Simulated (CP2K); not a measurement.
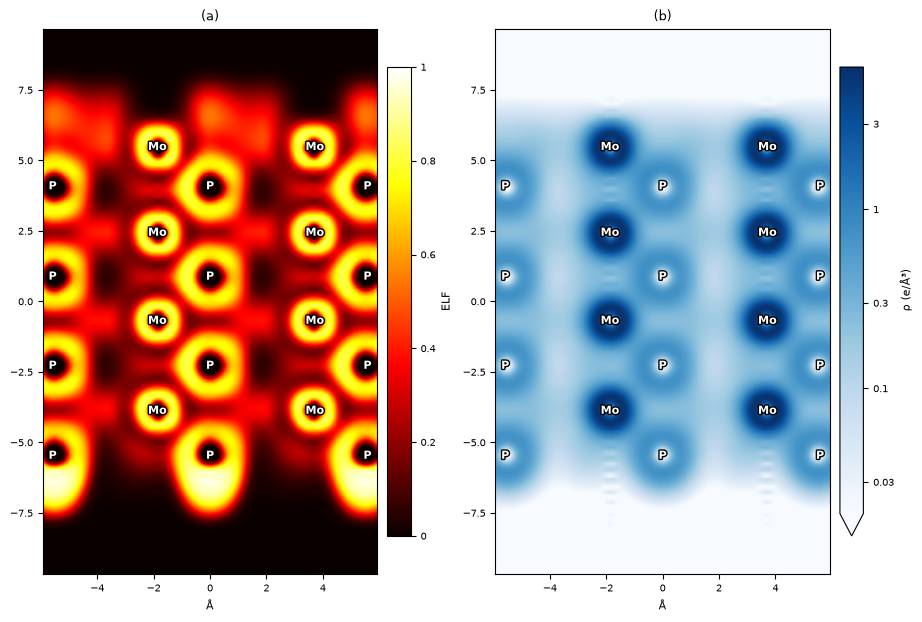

The picture shows: MoP (slab). (a) ELF; (b) valence electron density on the (110) plane of the calculation cell, a cut from vacuum to vacuum.

Method: Kohn-Sham DFT of a periodic cell, PBEsol with D3(BJ), GTH-PBE with SR-DZVP basis in CP2K 2026.2.

In a pseudopotential calculation such maps are meaningful between the atoms, not at the nuclei.

Question: Describe what can be read from this map.

Answer:
- The plane passes through P and Mo nuclei.
- Mo–P (2.33 Å): the density is about 0.67 e/Å³ at the midpoint; the ELF peaks at about 0.80 in the valence shell of P, 0.8 Å from its nucleus, and is about 0.45 at the midpoint.
- Mo–P (2.42 Å): ρ at the midpoint is about 0.56 e/Å³; the ELF peaks at about 0.80 in the valence shell of P, 0.8 Å from its nucleus, and is about 0.45 at the midpoint.
- Mo–P (2.49 Å): ρ is about 0.5 e/Å³ halfway; the ELF peaks at about 0.80 in the valence shell of P, 0.8 Å from its nucleus, and is about 0.40 at the midpoint.
- The density dies away to nearly zero in the vacuum.
- The features right at Mo lie inside the core regions, where the map follows smoothed inner orbitals and isn't to be read closely.

The PBEsol+D3(BJ) relaxation behind this (8 atoms in its input) needed 8.4 min of wall time on 4 MPI ranks of Arm Neoverse V2. The command was `OMP_NUM_THREADS=1 mpirun -n 4 cp2k.psmp -i mop_relax.inp -o mop_relax.out`. The host was shared, so the time is rough.
